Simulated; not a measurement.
## Al2O3: single-point calculation

- system: Al2O3 (P1, 5 atoms in the cell)
- method: DFT PBEsol, scalar-relativistic, plane waves, PAW, PAW set soft_1, no spin polarisation

The structure derives from a Materials Project entry. Figures and captions count atoms from 1; the log counts them from 0 in places.

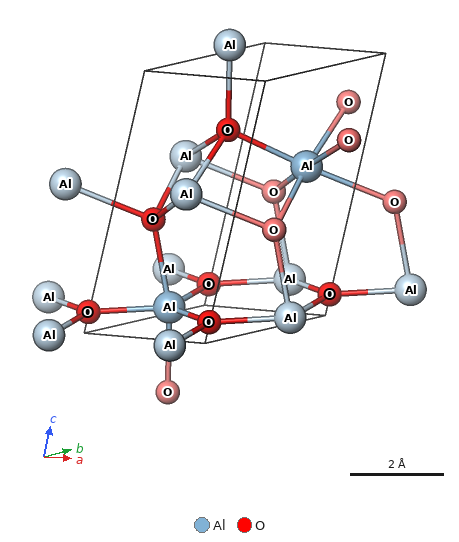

Figure 1. The structure as given in the input (ball-and-stick view of the cell of the calculation, set on other vectors, seen at an oblique angle; neighbours outside the cell are drawn fainter).

**Summary**

- outcome: converged
- space group (tolerance 0.01 Å): P1 (1)
- electrons treated: 24
- free energy: −2738.7297 eV
- Fermi energy: 9.596 eV
- gap on the k-point mesh: 3.96 eV
- pressure: 1.13 GPa
- largest force (length of the vector): 0.928 eV/Å
- hardware: 1 thread of Arm Neoverse N1, 98 GiB of memory available, shared host
- wall time: 1.7 min
- peak memory: 0.61 GiB

**Remarks**

The program warns: the PAW datasets were made with another functional.

**Input file**
```yaml
crystal:
  lattice:
    - [1.5078782496, 0.8705739133, 5.7735195952]
    - [-1.5078782496, 0.8705739133, 5.7735195952]
    - [0.0, -1.7411478266, 5.7735195952]
  atoms:
    - { symbol: Al, position: [0.8070662344, 0.7477113097, 0.8664211591] }
    - { symbol: Al, position: [0.3067220637, 0.3593212845, 0.2541228429] }
    - { symbol: O, position: [0.9717869623, 1.0212090644, 0.9223648602] }
    - { symbol: O, position: [0.4178883852, 0.4024231215, 0.4333536489] }
    - { symbol: O, position: [0.1935353343, 0.1709716634, 0.2160990052] }
basis:
  ecutwfc: 520.0
kpoints:
  mp_grid: { grid: [9, 9, 9] }
hamiltonian:
  xc: pbesol
  pseudopotentials: { kind: paw, paw: { folder: soft_1 } }
scf:
  occupations: { method: gaussian, width: 0.05 }
output:
  forces: true
  stress: true
  eigenvalues: true
  write_density: true
  write_potential: true
  elf: true
  volumetric_format: npy
```

Command:
```bash
dft run input.yaml --threads 1 --pin off --max-ram 2048MiB --backend cpu --events-out ev --progress --plain --runs-dir out
```

**Output**
```
Warning: [file] the record states the generating functional pbe (its physics header spells it `PBE`), which answers neither for hamiltonian.xc's functional nor for the pbesol family's — results may be inconsistent (PPs are generated against a specific XC)
Warning: [file] the record states the generating functional pbe (its physics header spells it `PBE`), which answers neither for hamiltonian.xc's functional nor for the pbesol family's — results may be inconsistent (PPs are generated against a specific XC)
basis.fft_grid_basis auto: the FFT boxes are laid along the combinations [[1, -1, 0], [0, 1, 0], [0, -1, 1]] of the cell's own vectors, 3.016, 6.030 and 3.016 Å long. The dense box has 24×45×24 points. Along the cell's own vectors, as sized, it would have 45×45×45, 3.52 times as many. basis.fft_grid_basis: typed keeps the cell's own vectors: state it where this run's energies or levels are differenced outside the engine with another run's, or held beside a run that keeps those vectors. Those combinations have planes normal to reciprocal vector 3, as the cell's own vectors have. Each planar average written beside output.write_density, output.write_potential has a row for each plane of the box: 24. The volumetric files lie along those combinations, not along the cell's own vectors: a cube or XSF file states them, and fields.json those of NumPy files.
Engine: dft, aarch64-unknown-linux-gnu
Pseudopotentials: kind: paw
Pseudopotential: Al, paw, valence charge 3, recommended cutoff 420 eV (normal), [file]
Pseudopotential: O, paw, valence charge 6, recommended cutoff 420 eV (normal), [file]
Functional definition: PBEsol
  exchange = pbesol_x
  correlation = pbesol_c
Crystal: 5 atoms, lattice volume = 45.474 Å³
Basis set: ecut = 520 eV, 1245 PW (Γ), FFT grids on a1−a2, a2, −a2+a3, exchange–correlation on 48×90×48 points (8 copies of the dense FFT grid, shifted against one another)
Bands: 17, of which v1, the nominal top of the filled ones, is band 12 counted from 1 (11 counted from 0)
Symmetry: 1 space group operations
Space group: P1 (ITA 1), of the structure as read, at distance tolerance 3.6e-5 Å
k-points: 365 of 729 (time reversal used)
Non-local potential: Al, projectors of the file, l = 0: 2, l = 1: 2, l = 2: 1
Non-local potential: O, projectors of the file, l = 0: 2, l = 1: 2, l = 2: 1
PAW form: soft (Blöchl's): semilocal exchange-correlation on the pseudo side does not see the compensation charge
PAW frozen core: Al, regenerated for the run's functional, and the local potential with it (the file was generated under x = pbe(κ = 0.804, μ = 0.2195149727645171), c = pbe(β = 0.06672455060314922))
PAW frozen core: O, regenerated for the run's functional, and the local potential with it (the file was generated under x = pbe(κ = 0.804, μ = 0.2195149727645171), c = pbe(β = 0.06672455060314922))
PAW one-centre angular grid: Al, 110 points (default); XC on 64 Gauss nodes
PAW one-centre angular grid: O, 110 points (default); XC on 64 Gauss nodes
Initial density: superposition of atomic densities (chi_scale 0.1, normalization cell, long waves kept (reshape's long-wave potential 0.01 eV rms))
Initial wavefunctions: pseudopotential atomic-orbital guess
Functional: x = pbesol(κ = 0.804, μ = 0.12345679012345678), c = pbesol(β = 0.046)
SCF iter   1: F=—  HF=-2740.717653 eV  |F-HF|=—  |Δ(HF+E_count)|=         —  Δρ=1.23e-1  dr2=6.83e0  ethr=3.10e-3  ⟨swp⟩=6.1  Hψ=34526  notcnv=0
preconditioner: auto → none  [insulator: Δε(μ)=5.422 eV  Ē_g=17.493 eV  σ=0.050 eV  W_gap=1.00  n_scr=10 (ndim 8)  ℏωp=27.0 eV  f_vac=0.000  D(μ)=0.00/eV (n_scr^D=0)  ε∞_Penn≈3.4]
SCF iter   2: F=—  HF=-2738.800419 eV  |F-HF|=—  |Δ(HF+E_count)|=    1.92e0  Δρ=3.37e-2  dr2=3.29e-1  ethr=3.10e-3  ⟨swp⟩=2.7  Hψ=15377  notcnv=0  defer=365
SCF iter   3: F=—  HF=-2738.733856 eV  |F-HF|=—  |Δ(HF+E_count)|=   6.66e-2  Δρ=1.26e-2  dr2=4.31e-2  ethr=1.37e-3  ⟨swp⟩=2.0  Hψ=7123  notcnv=0  defer=365
SCF iter   4: F=—  HF=-2738.729724 eV  |F-HF|=—  |Δ(HF+E_count)|=   4.13e-3  Δρ=9.21e-4  dr2=2.38e-4  ethr=1.80e-4  ⟨swp⟩=3.0  Hψ=11161  notcnv=0  defer=365
SCF iter   5: F=—  HF=-2738.729694 eV  |F-HF|=—  |Δ(HF+E_count)|=   3.00e-5  Δρ=2.69e-4  dr2=1.32e-5  ethr=9.91e-7  ⟨swp⟩=2.0  Hψ=9266  notcnv=0  defer=365
SCF iter   6: F=—  HF=-2738.729733 eV  |F-HF|=—  |Δ(HF+E_count)|=   3.87e-5  Δρ=5.41e-5  dr2=8.73e-7  ethr=5.49e-8  ⟨swp⟩=2.0  Hψ=9423  notcnv=0  defer=365
SCF iter   7: F=-2738.729732 eV  HF=-2738.729732 eV  |F-HF|=1.81e-8  |Δ(HF+E_count)|=   1.84e-7  Δρ=1.17e-5  dr2=3.24e-8  ethr=4.17e-10  ⟨swp⟩=13.2  Hψ=50172  notcnv=0
SCF 1 converged in 7 iterations: F = -2738.729732 eV  dr2 = 3.24e-8
  greatest PAW one-centre occupation: 0.862 electrons in one spin orbital (limit 2), on the O atom at site 2 (counted from 0), in its partial waves of l = 0
SCF converged after 7 iterations
Free energy (F): -2738.729732 eV
Harris-Foulkes:  -2738.729732 eV  (|F-HF|=1.81e-8)
Internal energy: -2738.729732 eV  (E = F + TS)
E sigma→0 (E₀):  -2738.729732 eV
Fermi energy:    9.596193 eV
--- Per-component energies (eV) ---
  E_band       = 14.518977
  E_kinetic    = 565.756871
  E_local      = -1027.532598  (includes V_loc(G=0)·N_el)
  E_nonlocal   = 177.498695
  E_hartree    = 387.484433
  E_xc         = -291.473022
  E_vxc        = -336.996733  (∫ρ·V_xc dr)
  E_paw        = -1386.270255  (= ΣΔE_a)
  E_vpaw       = -139.171779  (= ΣTr[D̂ρ^β])
  E_aug_tail   = 0.000652  (compensation charges beyond the density's cutoff)
  E_ewald      = -1164.338650
  E_core_change = 0.144142  (= ΣΔE_core)
  E_smearing   = -0.000000  (= −TS)
  E_closure    = 0.000000  (closes the sum)
  Σ components = -2738.729732   (vs F -2738.729732, Δ=0.00e0)
--- Forces (eV/Å), atoms counted from 1 ---
  atom   1  Al    -0.44044951     0.81665858    -0.00084303
  atom   2  Al     0.41146322    -0.67437279     0.03251349
  atom   3  O      0.09098967    -0.44371392     0.02146177
  atom   4  O     -0.12795676     0.05439439    -0.12279745
  atom   5  O      0.06596336     0.24701468     0.06967351
  max |Σ_I F_I| component: 1.91e-5 eV/Å
--- Stress (GPa, compression-positive) ---
       -2.181380       1.594933       1.424868
        1.594931       3.471828      -0.230101
        1.424864      -0.230110       2.106256
  P = ⅓ Tr σ = 1.1322 GPa (11.322 kbar)
--- Band table (eV; the first three rows and the last of 365) ---
  k-point 0: bands = ["-12.1263", "-10.3542", "-9.2290", "2.5767", "3.1002", "3.6972", "3.7375", "5.6068", "5.6783", "6.5922", "6.6141", "7.6154", "11.5770", "15.0302", "15.1699", "19.6766", "20.0347"]
  k-point 1: bands = ["-11.9981", "-10.2887", "-9.1776", "2.2079", "2.9870", "3.6056", "3.8277", "5.4261", "5.5029", "6.1518", "6.6033", "7.4300", "12.2387", "15.3218", "15.5748", "19.2130", "20.1551"]
  k-point 2: bands = ["-11.6449", "-10.1120", "-9.0671", "1.4550", "2.6010", "3.4047", "3.7525", "4.7079", "5.1701", "5.8867", "6.5694", "7.0015", "13.4111", "15.5568", "16.5641", "18.5990", "19.6200"]
  k-point 364: bands = ["-10.8436", "-9.6246", "-9.0662", "0.2613", "1.8610", "2.5420", "3.1000", "4.2099", "4.7400", "5.6029", "6.4192", "6.7884", "14.2793", "15.3713", "16.8065", "18.8944", "19.6899"]
```

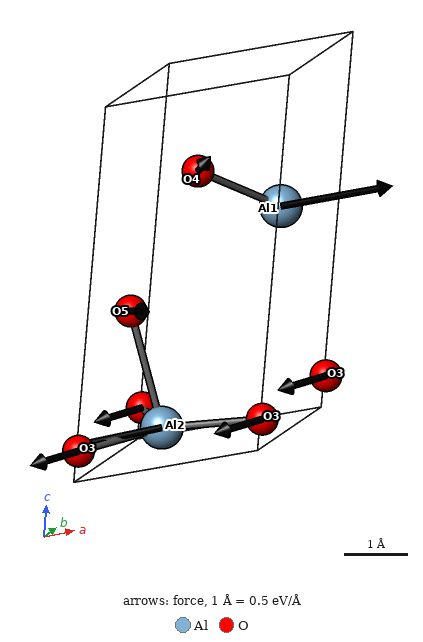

Figure 2. Forces on the atoms as black arrows (ball-and-stick view of the cell of the calculation, set on other vectors, seen slightly off an axis; atoms are numbered from 1 in the order of the input). The largest act on Al1 (0.93 eV/Å); Al2 (0.79 eV/Å); O3 (0.45 eV/Å). The geometry is not a stationary point of this energy.

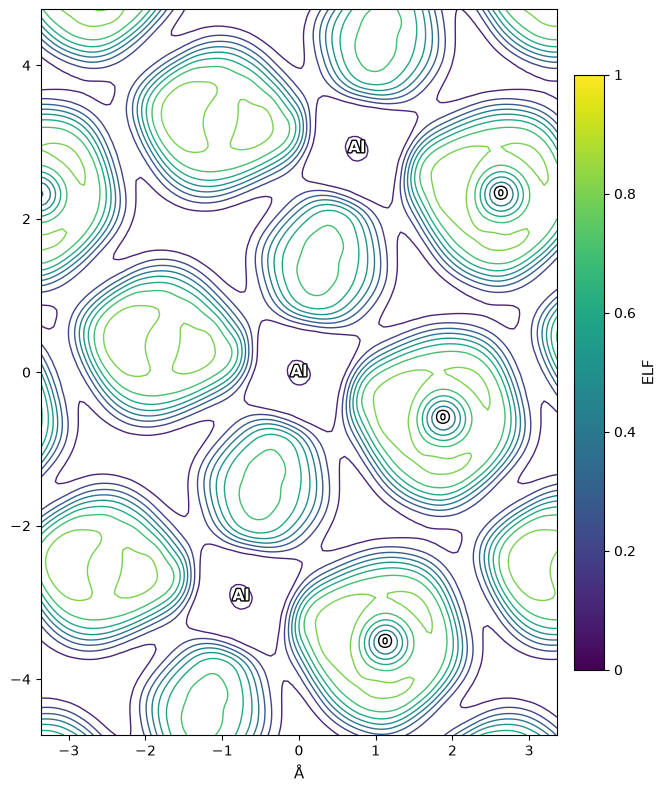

Figure 3. Electron localisation function on the (111) plane of the conventional cell. Atoms in the plane: Al and O. Al–O (1.97 Å): the ELF is about 0.80 at the midpoint. The fields are those of the smooth PAW valence density.

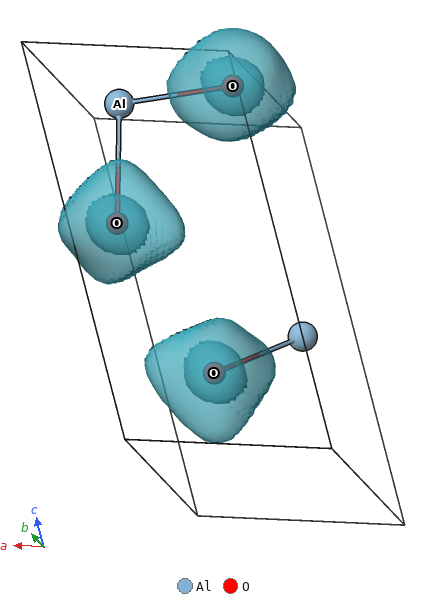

Figure 4. Isosurface of the electron localisation function at 0.75 (cyan), seen at an oblique angle. Only the valence region is drawn (cores and ρ < 0.01 e/Å³ removed). Sticks mark near contacts. The outline is the cell set on symmetry axes. Along the contacts the grid gives the following. Al–O (1.73 Å): the ELF is about 0.80 at the midpoint. Al–O (1.89 Å): the ELF is about 0.80 at the midpoint.

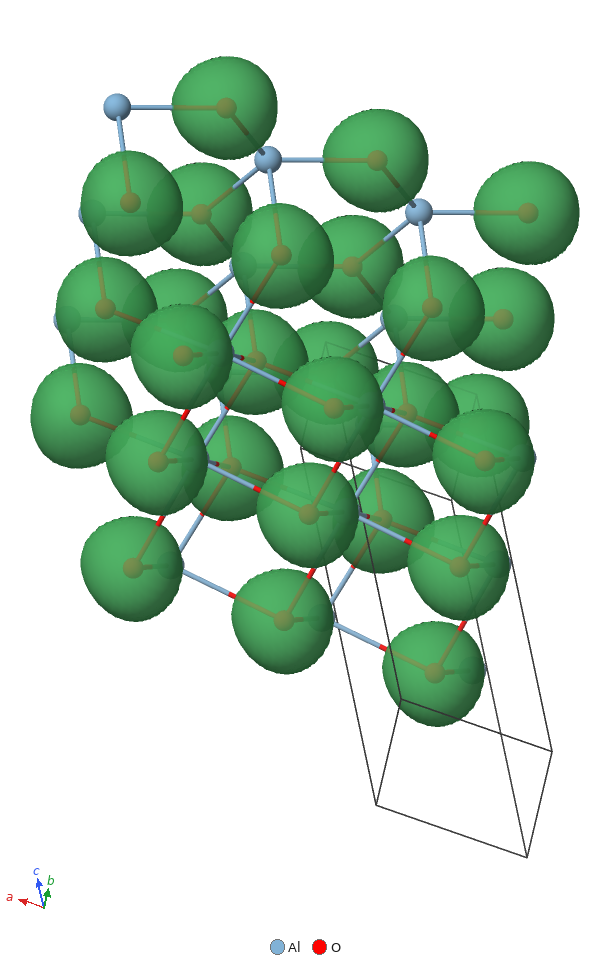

Figure 5. Isosurface of the valence charge density (pseudo) at 0.8 e/Å³ (green), seen at an oblique angle. Sticks mark near contacts. The outline is the cell set on symmetry axes. At this value the density breaks into separate islands; it holds about 65 % of the electrons treated as valence. It is pinched off along the Al–O (1.73 Å), Al–O (1.89 Å), Al–O (1.94 Å) and Al–O (2.00 Å) contacts. On the grid the lowest density along these lines, outside the cores, is 0.64 e/Å³ (Al–O, 1.73 Å), 0.5 e/Å³ (Al–O, 1.89 Å), 0.45 e/Å³ (Al–O, 1.94 Å) and 0.4 e/Å³ (Al–O, 2.00 Å).
